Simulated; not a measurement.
# O vacancy in MgO: how the atoms around it move

An O vacancy in MgO, a crystal with space group Fm3̄m: neutral, in a supercell of 53 atoms. The atoms were relaxed with PBEsol.

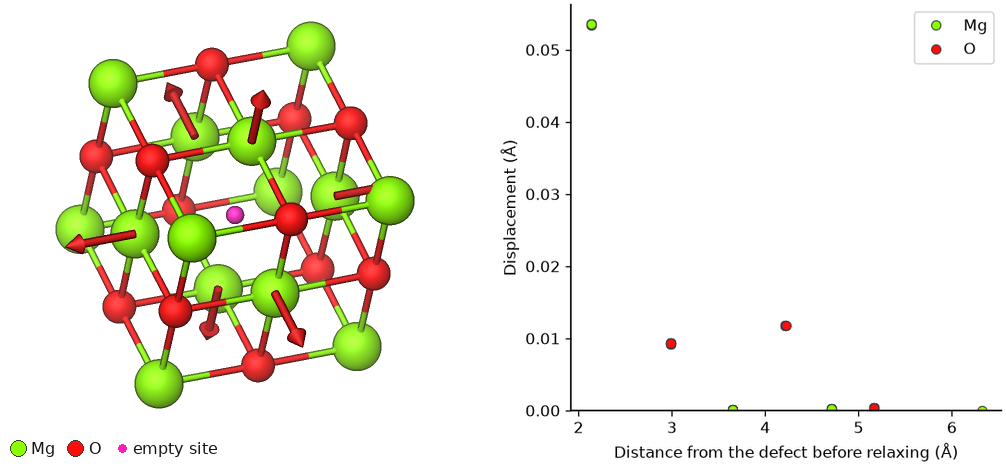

Left: the surroundings of the defect before relaxing, with arrows 28 times as long as the displacements. Right: how far each atom moves.

The nearest neighbours of the empty site are six Mg. Their distance from it grows from 2.13 to 2.19 Å on average. The largest displacement is 0.05 Å; beyond 4.5 Å, half the shortest distance between a defect and its periodic image, no atom moves by more than 0.01 Å.

Cost of the run (relaxation of atoms, from a saved state, PBEsol, spin-polarised, Mg27O26, 53 atoms, k-mesh 1×1×1, cutoff 420 eV): 32 s of wall time on 4 threads of Arm Neoverse V1, shared host. The earlier runs whose files it reads are not counted.
